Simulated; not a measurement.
# CH6OSn: single-point calculation

System: CH6OSn.
Method: RKS PBE0-D4/def2-TZVPP.

The geometry is the reactant side of a reaction. The geometry comes from this level: PBE0-D4/def2-TZVP.

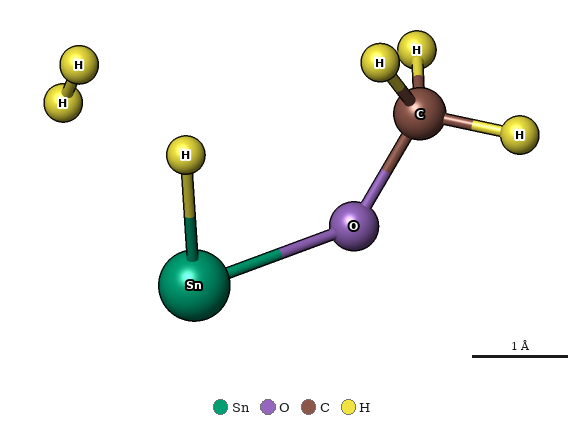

Fig. 1: The input geometry (ball-and-stick view, seen at a tilt). Sticks mark near contacts.

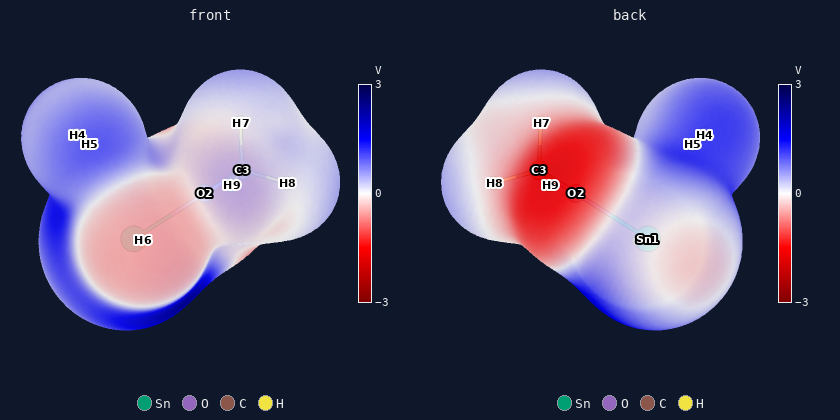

Fig. 2: The electrostatic potential painted on the density surface at 0.002 e/bohr³, seen at a tilt and from behind; red is negative and blue positive.

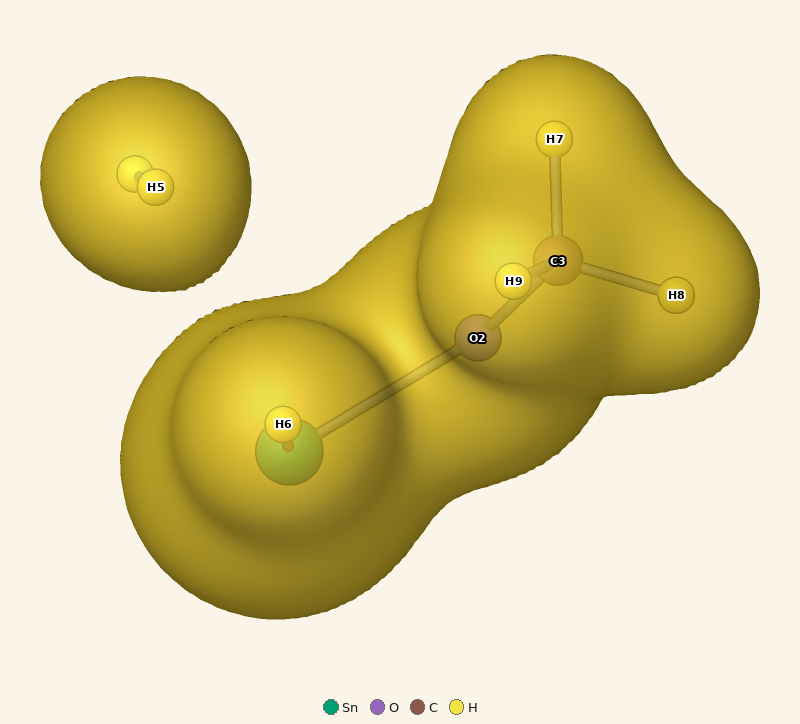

Fig. 3: Isosurface of the electron density at 0.1 e/Å³ (yellow), seen face on. At this value the surface falls into two separate pieces. It is pinched off along the Sn···H (2.78 Å) contacts. On the grid the lowest density along these lines, outside the cores, is 0.08 e/Å³ (Sn···H, 2.78 Å), 1.8 e/Å³ (C–O, 1.40 Å), 0.79 e/Å³ (Sn–O, 1.97 Å) and 1.8 e/Å³ (H–H, 0.75 Å).

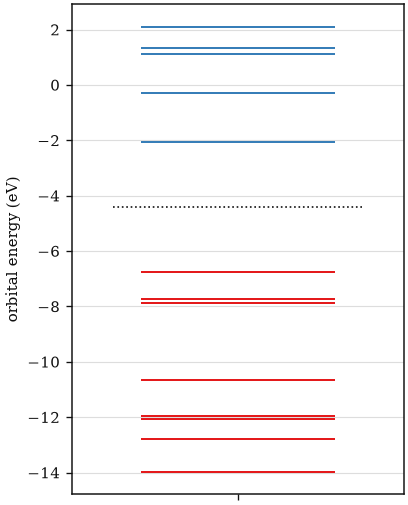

Fig. 4: Orbital energies near the frontier; the dotted line parts filled from empty levels, and levels within 0.02 eV of each other stand side by side. Highest filled −6.77 eV, lowest empty −2.07 eV, 4.70 eV apart.

These pictures come from the run below.

## The input
```yaml
crystal:
  periodic: [false, false, false]
  atoms:
    - {symbol: Sn, position_ang: [-1.878724, -0.036586, 0.529515]}
    - {symbol: O, position_ang: [-0.679112, 0.295180, -0.999376]}
    - {symbol: C, position_ang: [0.586894, -0.260876, -1.221431]}
    - {symbol: H, position_ang: [-0.186446, 1.587108, 2.112385]}
    - {symbol: H, position_ang: [0.134900, 0.912684, 2.198875]}
    - {symbol: H, position_ang: [-0.802650, -1.272892, 1.262141]}
    - {symbol: H, position_ang: [1.359119, 0.515400, -1.151760]}
    - {symbol: H, position_ang: [0.634493, -0.687722, -2.230172]}
    - {symbol: H, position_ang: [0.831625, -1.052296, -0.500276]}
basis:
  gaussian: {orbitals: def2-TZVPP}
hamiltonian: {xc: pbe0, dispersion: d4}
output: {orbitals: {seedname: orbitals}}
```

Run as:
```bash
dft run in.yaml --threads 4 --pin off --events-out ev --progress --plain --max-ram 9574MiB
```

## The program's output
```
Functional definition: PBE0
  name "PBE0"
  cite "Adamo & Barone, J. Chem. Phys. 110, 6158 (1999) doi:10.1063/1.478522"
  cite "Perdew, Burke & Ernzerhof, Phys. Rev. Lett. 77, 3865 (1996) doi:10.1103/PhysRevLett.77.3865"
  parent pbe
  parameter a = 0.25
  parameter kappa = 0.804
  parameter beta = 0.06672455060314922
  exchange = (1 - a)*pbe_x(kappa = kappa, mu = beta*pi^2/3) + a*exact_x
  correlation = pbe_c(beta = beta)
1146 factors; their error is unknown
mean field evaluation 1: about -9003.3003 eV, gradient 5.7e1 eV
mean field evaluation 2: about -8946.5586 eV, gradient 1.6e2 eV
mean field evaluation 4: about -9009.9179 eV, gradient 9.9e0 eV
mean field evaluation 8: about -9010.1104 eV, gradient 1.5e-1 eV
mean field evaluation 16: about -9010.1883 eV, gradient 2.2e-4 eV
mean field -9010.18831536 eV, -331.1183132646 hartree, gradient 4.2e-5 eV, S^2 0.000000; 0 other end points of the search recorded, 0 dependent functions left out
reference -9010.18835148 eV, -331.1183145920 hartree; 21, 21 occupied and 175, 175 virtual orbitals, 1146 factors
Total energy: -9010.32381509 eV, -331.1232927879 hartree
```

## Key numbers

| quantity | value |
| --- | --- |
| outcome | converged |
| total energy | −9010.3238 eV |
| mean-field energy | −9010.1884 eV |
| dispersion energy | −0.1355 eV |
| SCF solution under orbital rotations | stable |
| HOMO | −6.77 eV |
| LUMO | −2.07 eV |
| hardware | 4 threads of Intel Xeon, 31 GiB of memory available, shared host |
| wall time | 0.95 s (CPU time 3.2 s) |
| peak memory | 0.4 GiB |
